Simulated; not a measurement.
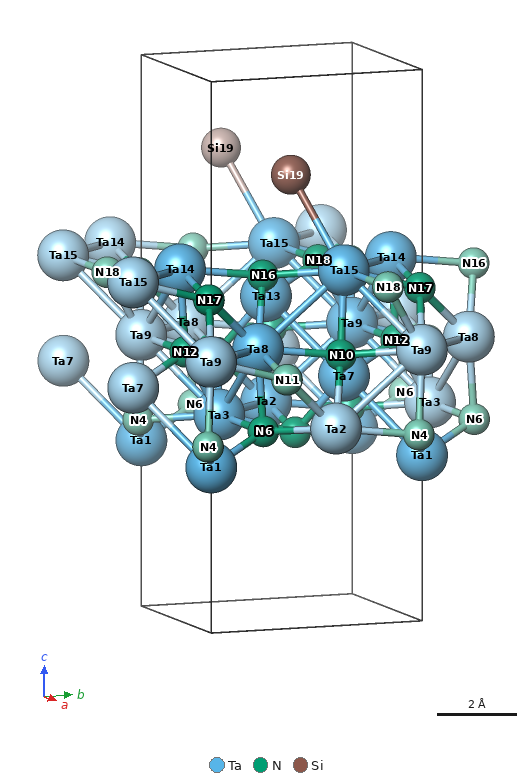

**Figure 1.** The structure as given in the input (ball-and-stick view of the cell of the calculation, with the vacuum cut short, seen slightly off an axis; neighbours outside the cell are drawn fainter; atoms are numbered from 1 in the order of the input). An atom can appear more than once, as a periodic image.

# Ta₉SiN₉: geometry relaxation (part 1 of 3)

System: Ta₉SiN₉ (slab, 19 atoms in the cell).
Method: DFT PBE, scalar-relativistic, plane waves, PAW, PAW set soft_1, spin-polarised.

The structure derives from a Materials Project entry. The input holds or restrains some coordinates. Forces given for the steps count only the free coordinates. It belongs to a series of runs on one base structure; here: end point B relaxed. Figures and captions count atoms from 1; the log counts them from 0 in places.

Input
```yaml
crystal:
  lattice:
    - [5.968599, 0.0, 0.0]
    - [-0.849187, 5.907881, 0.0]
    - [0.0, 0.0, 15.855031]
  atoms:
    - { symbol: Ta, position: [0.0, 0.0, 0.06307146] }
    - { symbol: Ta, position: [0.19431265, 0.52764601, 0.12431424] }
    - { symbol: Ta, position: [0.52764602, 0.19431266, 0.12431424] }
    - { symbol: "N", position: [0.28329092, 0.89089878, 0.11113384] }
    - { symbol: "N", position: [0.547769, 0.547769, 0.08943227] }
    - { symbol: "N", position: [0.89089881, 0.28329093, 0.11113384] }
    - { symbol: Ta, position: [0.72195868, 0.72195867, 0.18555703] }
    - { symbol: Ta, position: [0.91627136, 0.24960463, 0.24679981] }
    - { symbol: Ta, position: [0.24960462, 0.91627133, 0.24679981] }
    - { symbol: "N", position: [0.00524954, 0.61285741, 0.2336194] }
    - { symbol: "N", position: [0.26972763, 0.26972762, 0.21191784] }
    - { symbol: "N", position: [0.61285743, 0.00524955, 0.2336194] }
    - { symbol: Ta, position: [0.4439173, 0.44391729, 0.30804259] }
    - { symbol: Ta, position: [0.63822995, 0.9715633, 0.36928537] }
    - { symbol: Ta, position: [0.97156332, 0.63822996, 0.36928537] }
    - { symbol: "N", position: [0.72720824, 0.33481604, 0.35610497] }
    - { symbol: "N", position: [0.9916863, 0.99168629, 0.3344034] }
    - { symbol: "N", position: [0.33481603, 0.72720822, 0.35610497] }
    - { symbol: Si, position: [0.71422962, 0.4723211, 0.51624188], spin: 1.0 }
magnetization:
  spin_polarized: true
basis:
  ecutwfc: 420.0
kpoints:
  mp_grid: { grid: [2, 2, 1] }
hamiltonian:
  xc: pbe
  pseudopotentials: { kind: paw, paw: { folder: soft_1 } }
scf:
  occupations: { method: gaussian, width: 0.02 }
  lower_state_search: "off"
relax:
  f_tol: 0.03
  max_steps: 60
  adjacent_minimum: "off"
  constraints: [{ sites: [0, 4] }]
```

Hardware: 4 threads of Arm Neoverse V2, 24 GiB of memory available, shared host.

Launched with:
```bash
dft run input.yaml --threads 4 --pin off --max-ram 10240MiB --backend cpu --events-out ev --progress --plain --runs-dir out
```

Log
```
Engine: dft, aarch64-unknown-linux-gnu
Pseudopotentials: kind: paw
Pseudopotential: Ta, paw, valence charge 13, recommended cutoff 420 eV (normal), [file]
Pseudopotential: N, paw, valence charge 5, recommended cutoff 420 eV (normal), [file]
Pseudopotential: Si, paw, valence charge 4, recommended cutoff 420 eV (normal), [file]
Functional definition: PBE
  parameter kappa = 0.804
  parameter beta = 0.06672455060314922
  exchange = pbe_x(kappa = kappa, mu = beta*pi^2/3)
  correlation = pbe_c(beta = beta)
Crystal: 19 atoms, lattice volume = 559.076 Å³
Basis set: ecut = 420 eV, 10851 PW (Γ), exchange–correlation on 80×80×216 points (8 copies of the dense FFT grid, shifted against one another)
Bands: 103, of which v1, the nominal top of the filled ones, is band 83 counted from 1 (82 counted from 0)
Symmetry: 1 space group operations
Space group: P1 (ITA 1), of the structure as read, at distance tolerance 8.2e-5 Å
Magnetic group: BNS 1.1 (UNI 1), of the structure as read, at distance tolerance 8.2e-5 Å
k-points: 4
Non-local potential: Ta, projectors of the file, l = 0: 3, l = 1: 2, l = 2: 2, l = 3: 1
Non-local potential: N, projectors of the file, l = 0: 2, l = 1: 2, l = 2: 1
Non-local potential: Si, projectors of the file, l = 0: 2, l = 1: 2, l = 2: 1
PAW form: soft (Blöchl's): semilocal exchange-correlation on the pseudo side does not see the compensation charge
PAW one-centre angular grid: Ta, 590 points (default); XC on 64 Gauss nodes
PAW one-centre angular grid: N, 110 points (default); XC on 64 Gauss nodes
PAW one-centre angular grid: Si, 110 points (default); XC on 64 Gauss nodes
Initial density: superposition of atomic densities (neutral atoms: chi_scale 0, normalization atom)
Starting moments: Σ|m| = 1 μB on 1 of 19 sites
Initial wavefunctions: pseudopotential atomic-orbital guess
Functional: x = pbe(κ = 0.804, μ = 0.2195149727645171), c = pbe(β = 0.06672455060314922)
SCF iter   1: F=—  HF=-93523.285961 eV  |F-HF|=—  |Δ(HF+E_count)|=         —  Δρ=5.50e-2 (↑5.50e-2 ↓5.46e-2)  dr2=1.28e2  dr2_m=5.18e-2  M=0.500 μB ∫|m|=0.647 μB  β_m=0.30  ethr=3.10e-3  ⟨swp⟩=9.2  Hψ=3882  notcnv=0  defer=16
preconditioner: auto → Resta (q_TF=auto, 2.228 Å⁻¹)  ε∞=3.3  [insulator: Δε(μ)=0.090 eV  Ē_g=9.952 eV  σ=0.020 eV  W_gap=1.00  n_scr=90 (ndim 8)  ℏωp=15.2 eV  f_vac=0.442  D(μ)=0.09/eV (n_scr^D=0)  ε∞_Penn≈3.3  vacuum switching on, ρ_ref=7.2e-3 e/Å³]
spin=Collinear: Resta preconditioning applied to the charge; magnetization (m = ρ↑ − ρ↓) channel mixes plain (no charge-response kernel on spin).
SCF iter   2: F=—  HF=-93500.831475 eV  |F-HF|=—  |Δ(HF+E_count)|=    2.25e1  Δρ=2.02e-2 (↑2.00e-2 ↓2.02e-2)  dr2=2.95e1  dr2_m=2.39e-2  M=0.506 μB ∫|m|=1.001 μB  β_m=0.30  ethr=3.10e-3  ⟨swp⟩=4.1  Hψ=1925  notcnv=0  defer=116
SCF iter   3: F=—  HF=-93501.171391 eV  |F-HF|=—  |Δ(HF+E_count)|=   3.40e-1  Δρ=2.01e-2 (↑2.01e-2 ↓1.89e-2)  dr2=1.04e2  dr2_m=3.07e-2  M=0.216 μB ∫|m|=0.525 μB  β_m=0.30  ethr=3.10e-3  ⟨swp⟩=4.2  Hψ=1432  notcnv=0  defer=106
SCF iter   4: F=—  HF=-93498.893958 eV  |F-HF|=—  |Δ(HF+E_count)|=    2.28e0  Δρ=1.29e-2 (↑1.27e-2 ↓1.29e-2)  dr2=2.06e1  dr2_m=1.69e-2  M=0.153 μB ∫|m|=0.349 μB  β_m=0.30  ethr=3.10e-3  ⟨swp⟩=4.0  Hψ=1733  notcnv=0  defer=92
SCF iter   5: F=—  HF=-93497.705152 eV  |F-HF|=—  |Δ(HF+E_count)|=    1.19e0  Δρ=8.81e-3 (↑8.58e-3 ↓8.81e-3)  dr2=2.59e0  dr2_m=8.35e-3  M=0.181 μB ∫|m|=0.334 μB  β_m=0.30  ethr=3.10e-3  ⟨swp⟩=2.9  Hψ=1420  notcnv=0  defer=111
SCF iter   6: F=—  HF=-93497.555993 eV  |F-HF|=—  |Δ(HF+E_count)|=   1.49e-1  Δρ=5.33e-3 (↑4.95e-3 ↓5.33e-3)  dr2=4.04e0  dr2_m=4.66e-3  M=0.304 μB ∫|m|=0.525 μB  β_m=0.30  ethr=1.56e-3  ⟨swp⟩=3.2  Hψ=1317  notcnv=0  defer=103
SCF iter   7: F=—  HF=-93497.457972 eV  |F-HF|=—  |Δ(HF+E_count)|=   9.80e-2  Δρ=1.97e-3 (↑1.73e-3 ↓1.97e-3)  dr2=1.39e-1  dr2_m=3.80e-3  M=0.495 μB ∫|m|=0.554 μB  β_m=0.30  ethr=1.56e-3  ⟨swp⟩=2.8  Hψ=894  notcnv=0  defer=103
SCF iter   8: F=—  HF=-93497.456241 eV  |F-HF|=—  |Δ(HF+E_count)|=   1.73e-3  Δρ=1.14e-3 (↑1.14e-3 ↓1.14e-3)  dr2=4.93e-2  dr2_m=2.16e-3  M=0.500 μB ∫|m|=0.564 μB  β_m=0.30  ethr=8.37e-5  ⟨swp⟩=2.8  Hψ=1186  notcnv=0  defer=109
Mixer restart at iter 8: flushing history
spin-set hold released at iteration 8 (site moments contracting): the magnetisation degrees of freedom join the quasi-Newton model from the next iteration; the mixer history was flushed
SCF iter   9: F=—  HF=-93497.467122 eV  |F-HF|=—  |Δ(HF+E_count)|=   1.09e-2  Δρ=1.22e-3 (↑1.22e-3 ↓1.20e-3)  dr2=2.98e-1  dr2_m=1.46e-3  M=0.513 μB ∫|m|=0.596 μB  β_m=0.13  ethr=2.97e-5  ⟨swp⟩=4.0  Hψ=972  notcnv=0  defer=105  recentre
SCF iter  10: F=—  HF=-93497.459194 eV  |F-HF|=—  |Δ(HF+E_count)|=   7.93e-3  Δρ=1.04e-3 (↑9.59e-4 ↓1.04e-3)  dr2=4.94e-2  dr2_m=1.84e-3  M=0.500 μB ∫|m|=0.569 μB  β_m=0.05  ethr=2.97e-5  ⟨swp⟩=3.5  Hψ=976  notcnv=0  defer=99
SCF iter  11: F=—  HF=-93497.459817 eV  |F-HF|=—  |Δ(HF+E_count)|=   6.23e-4  Δρ=8.40e-4 (↑8.40e-4 ↓8.11e-4)  dr2=1.15e-2  dr2_m=1.39e-3  M=0.500 μB ∫|m|=0.575 μB  β_m=0.04  ethr=2.97e-5  ⟨swp⟩=1.2  Hψ=753  notcnv=0  defer=99
SCF iter  12: F=—  HF=-93497.463369 eV  |F-HF|=—  |Δ(HF+E_count)|=   3.55e-3  Δρ=6.72e-4 (↑6.72e-4 ↓5.87e-4)  dr2=7.82e-3  dr2_m=9.50e-4  M=0.500 μB ∫|m|=0.589 μB  β_m=0.12  ethr=6.91e-6  ⟨swp⟩=2.1  Hψ=1005  notcnv=0  defer=99
SCF iter  13: F=—  HF=-93497.469899 eV  |F-HF|=—  |Δ(HF+E_count)|=   6.53e-3  Δρ=4.30e-4 (↑3.37e-4 ↓4.30e-4)  dr2=8.59e-3  dr2_m=5.07e-4  M=0.511 μB ∫|m|=0.627 μB  β_m=0.16  ethr=4.71e-6  ⟨swp⟩=2.5  Hψ=1096  notcnv=0  defer=99
SCF iter  14: F=—  HF=-93497.471799 eV  |F-HF|=—  |Δ(HF+E_count)|=   1.90e-3  Δρ=4.51e-4 (↑4.51e-4 ↓3.23e-4)  dr2=1.05e-3  dr2_m=6.62e-4  M=0.573 μB ∫|m|=0.684 μB  β_m=0.58  ethr=4.71e-6  ⟨swp⟩=2.0  Hψ=774  notcnv=0  defer=99
SCF iter  15: F=—  HF=-93497.475032 eV  |F-HF|=—  |Δ(HF+E_count)|=   3.23e-3  Δρ=8.33e-4 (↑8.33e-4 ↓4.62e-4)  dr2=1.97e-2  dr2_m=1.71e-3  M=0.733 μB ∫|m|=0.823 μB  β_m=0.39  ethr=6.35e-7  ⟨swp⟩=3.1  Hψ=1446  notcnv=0  defer=99
SCF iter  16: F=—  HF=-93497.483460 eV  |F-HF|=—  |Δ(HF+E_count)|=   8.43e-3  Δρ=1.43e-3 (↑1.43e-3 ↓8.68e-4)  dr2=1.06e-1  dr2_m=4.36e-3  M=1.050 μB ∫|m|=1.118 μB  β_m=0.79  ethr=6.35e-7  ⟨swp⟩=3.2  Hψ=1610  notcnv=0  defer=99  recentre
SCF iter  17: F=—  HF=-93497.476755 eV  |F-HF|=—  |Δ(HF+E_count)|=   6.71e-3  Δρ=8.45e-4 (↑8.45e-4 ↓5.34e-4)  dr2=2.28e-2  dr2_m=1.90e-3  M=0.784 μB ∫|m|=0.875 μB  β_m=0.89  ethr=6.35e-7  ⟨swp⟩=3.2  Hψ=1481  notcnv=0  defer=99
SCF iter  18: F=—  HF=-93497.481129 eV  |F-HF|=—  |Δ(HF+E_count)|=   4.37e-3  Δρ=1.27e-3 (↑1.27e-3 ↓6.06e-4)  dr2=5.41e-2  dr2_m=3.21e-3  M=0.938 μB ∫|m|=1.019 μB  β_m=0.22  ethr=6.35e-7  ⟨swp⟩=3.1  Hψ=1470  notcnv=0  defer=99  recentre
SCF iter  19: F=—  HF=-93497.478433 eV  |F-HF|=—  |Δ(HF+E_count)|=   2.70e-3  Δρ=8.57e-4 (↑8.57e-4 ↓5.45e-4)  dr2=1.66e-2  dr2_m=2.03e-3  M=0.859 μB ∫|m|=0.948 μB  β_m=0.70  ethr=6.35e-7  ⟨swp⟩=3.2  Hψ=1314  notcnv=0  defer=96
SCF iter  20: F=—  HF=-93497.485387 eV  |F-HF|=—  |Δ(HF+E_count)|=   6.95e-3  Δρ=1.03e-3 (↑1.03e-3 ↓5.96e-4)  dr2=4.43e-2  dr2_m=2.52e-3  M=1.072 μB ∫|m|=1.164 μB  β_m=0.16  ethr=6.35e-7  ⟨swp⟩=3.5  Hψ=1623  notcnv=0  defer=96  recentre
SCF iter  21: F=—  HF=-93497.481523 eV  |F-HF|=—  |Δ(HF+E_count)|=   3.86e-3  Δρ=8.67e-4 (↑8.67e-4 ↓5.09e-4)  dr2=1.46e-2  dr2_m=2.08e-3  M=0.968 μB ∫|m|=1.064 μB  β_m=0.77  ethr=6.35e-7  ⟨swp⟩=2.9  Hψ=1369  notcnv=0  defer=96
SCF iter  22: F=—  HF=-93497.493090 eV  |F-HF|=—  |Δ(HF+E_count)|=   1.16e-2  Δρ=9.53e-4 (↑9.53e-4 ↓5.23e-4)  dr2=4.55e-2  dr2_m=1.69e-3  M=1.309 μB ∫|m|=1.428 μB  β_m=0.10  ethr=6.35e-7  ⟨swp⟩=4.1  Hψ=1911  notcnv=0  defer=96  recentre
SCF iter  23: F=—  HF=-93497.486246 eV  |F-HF|=—  |Δ(HF+E_count)|=   6.84e-3  Δρ=6.39e-4 (↑6.39e-4 ↓4.34e-4)  dr2=4.30e-3  dr2_m=1.32e-3  M=1.072 μB ∫|m|=1.192 μB  β_m=0.31  ethr=6.35e-7  ⟨swp⟩=3.6  Hψ=1745  notcnv=0  defer=96
SCF iter  24: F=—  HF=-93497.491509 eV  |F-HF|=—  |Δ(HF+E_count)|=   5.26e-3  Δρ=6.51e-4 (↑6.51e-4 ↓5.01e-4)  dr2=9.12e-3  dr2_m=1.15e-3  M=1.316 μB ∫|m|=1.501 μB  β_m=0.68  ethr=6.35e-7  ⟨swp⟩=4.5  Hψ=2035  notcnv=0  defer=96
SCF iter  25: F=—  HF=-93497.492950 eV  |F-HF|=—  |Δ(HF+E_count)|=   1.44e-3  Δρ=5.81e-4 (↑5.81e-4 ↓3.83e-4)  dr2=1.21e-2  dr2_m=8.66e-4  M=1.288 μB ∫|m|=1.416 μB  β_m=0.84  ethr=6.35e-7  ⟨swp⟩=3.9  Hψ=1856  notcnv=0  defer=102
SCF iter  26: F=—  HF=-93497.494523 eV  |F-HF|=—  |Δ(HF+E_count)|=   1.57e-3  Δρ=5.87e-4 (↑5.87e-4 ↓3.45e-4)  dr2=1.40e-2  dr2_m=6.42e-4  M=1.339 μB ∫|m|=1.471 μB  β_m=0.76  ethr=6.35e-7  ⟨swp⟩=3.1  Hψ=1493  notcnv=0  defer=102
SCF iter  27: F=—  HF=-93497.495743 eV  |F-HF|=—  |Δ(HF+E_count)|=   1.22e-3  Δρ=2.26e-4 (↑1.82e-4 ↓2.26e-4)  dr2=7.19e-3  dr2_m=6.50e-5  M=1.436 μB ∫|m|=1.593 μB  β_m=0.60  ethr=6.35e-7  ⟨swp⟩=3.6  Hψ=1780  notcnv=0  defer=102
[...]
  greatest PAW one-centre occupation: 0.999 electrons in one spin orbital (limit 2), on the Ta atom at site 8 (counted from 0), in its partial waves of l = 0
relax step   1: F+E_penalty+E_count = -93497.49559759 eV  Δ(F+E_penalty+E_count) = +0.000e0 eV  max|allowed force component| = 2.282e0 eV/Å  Δτ_max = 0.0000 Å  (36 SCF iters, dr2 threshold 2.25e-5 eV, accepted)
Initial density: handed on by an earlier stage of this run
Starting moments: Σ|m| = 1 μB on 1 of 19 sites; this step starts from the density that it was given
Initial wavefunctions: those handed on with the density
preconditioner: auto → Resta (q_TF=auto, 2.228 Å⁻¹)  ε∞=4.6  [insulator: Δε(μ)=0.045 eV  Ē_g=8.010 eV  σ=0.020 eV  W_gap=0.89  n_scr=90 (ndim 8)  ℏωp=15.2 eV  f_vac=0.463  D(μ)=3.89/eV (n_scr^D=8)  ε∞_Penn≈4.6  vacuum switching on, ρ_ref=4.7e-3 e/Å³]
spin=Collinear: Resta preconditioning applied to the charge; magnetization (m = ρ↑ − ρ↓) channel mixes plain (no charge-response kernel on spin).
  greatest PAW one-centre occupation: 0.999 electrons in one spin orbital (limit 2), on the Ta atom at site 6 (counted from 0), in its partial waves of l = 0
relax step   2: F+E_penalty+E_count = -93498.61867559 eV  Δ(F+E_penalty+E_count) = -1.123e0 eV  max|allowed force component| = 2.150e0 eV/Å  Δτ_max = 0.1950 Å  (13 SCF iters, dr2 threshold 1.00e-4 eV, accepted)
preconditioner: auto → Resta (q_TF=auto, 2.228 Å⁻¹)  ε∞=4.6  [insulator: Δε(μ)=0.061 eV  Ē_g=8.075 eV  σ=0.020 eV  W_gap=0.97  n_scr=90 (ndim 8)  ℏωp=15.2 eV  f_vac=0.469  D(μ)=1.61/eV (n_scr^D=2)  ε∞_Penn≈4.6  vacuum switching on, ρ_ref=4.7e-3 e/Å³]
spin=Collinear: Resta preconditioning applied to the charge; magnetization (m = ρ↑ − ρ↓) channel mixes plain (no charge-response kernel on spin).
relax step   3: F+E_penalty+E_count = -93499.13972408 eV  Δ(F+E_penalty+E_count) = -5.210e-1 eV  max|allowed force component| = 1.404e0 eV/Å  Δτ_max = 0.1971 Å  (10 SCF iters, dr2 threshold 1.00e-4 eV, accepted)
preconditioner: auto → Resta (q_TF=auto, 2.228 Å⁻¹)  ε∞=4.5  [insulator: Δε(μ)=0.069 eV  Ē_g=8.168 eV  σ=0.020 eV  W_gap=0.99  n_scr=90 (ndim 8)  ℏωp=15.2 eV  f_vac=0.475  D(μ)=0.75/eV (n_scr^D=2)  ε∞_Penn≈4.5  vacuum switching on, ρ_ref=4.8e-3 e/Å³]
spin=Collinear: Resta preconditioning applied to the charge; magnetization (m = ρ↑ − ρ↓) channel mixes plain (no charge-response kernel on spin).
relax step   4: F+E_penalty+E_count = -93499.48504112 eV  Δ(F+E_penalty+E_count) = -3.453e-1 eV  max|allowed force component| = 8.117e-1 eV/Å  Δτ_max = 0.1957 Å  (9 SCF iters, dr2 threshold 1.00e-4 eV, accepted)
preconditioner: auto → LDOS  [metal: Δε(μ)=0.003 eV  Ē_g=8.211 eV  σ=0.020 eV  W_gap=0.07  n_scr=90 (ndim 8)  ℏωp=15.2 eV  f_vac=0.478  D(μ)=16.17/eV (n_scr^D=122)]
spin=Collinear: LDOS preconditioning applied to the charge; magnetization (m = ρ↑ − ρ↓) channel mixes plain (no charge-response kernel on spin).
relax step   5: F+E_penalty+E_count = -93499.68781301 eV  Δ(F+E_penalty+E_count) = -2.028e-1 eV  max|allowed force component| = 4.995e-1 eV/Å  Δτ_max = 0.2000 Å  (11 SCF iters, dr2 threshold 1.00e-4 eV, accepted)
preconditioner: auto → LDOS  [metal: Δε(μ)=0.019 eV  Ē_g=8.263 eV  σ=0.020 eV  W_gap=0.49  n_scr=90 (ndim 8)  ℏωp=15.2 eV  f_vac=0.483  D(μ)=17.10/eV (n_scr^D=122)]
spin=Collinear: LDOS preconditioning applied to the charge; magnetization (m = ρ↑ − ρ↓) channel mixes plain (no charge-response kernel on spin).
Mixer restart at iter 31: flushing history
  greatest PAW one-centre occupation: 0.999 electrons in one spin orbital (limit 2), on the Ta atom at site 7 (counted from 0), in its partial waves of l = 0
```

Run time: the PBE relaxation behind this (19 atoms in its input) needed 4.7 min of wall time on 4 threads of Arm Neoverse V2. The machine was shared, and the program was a development build.
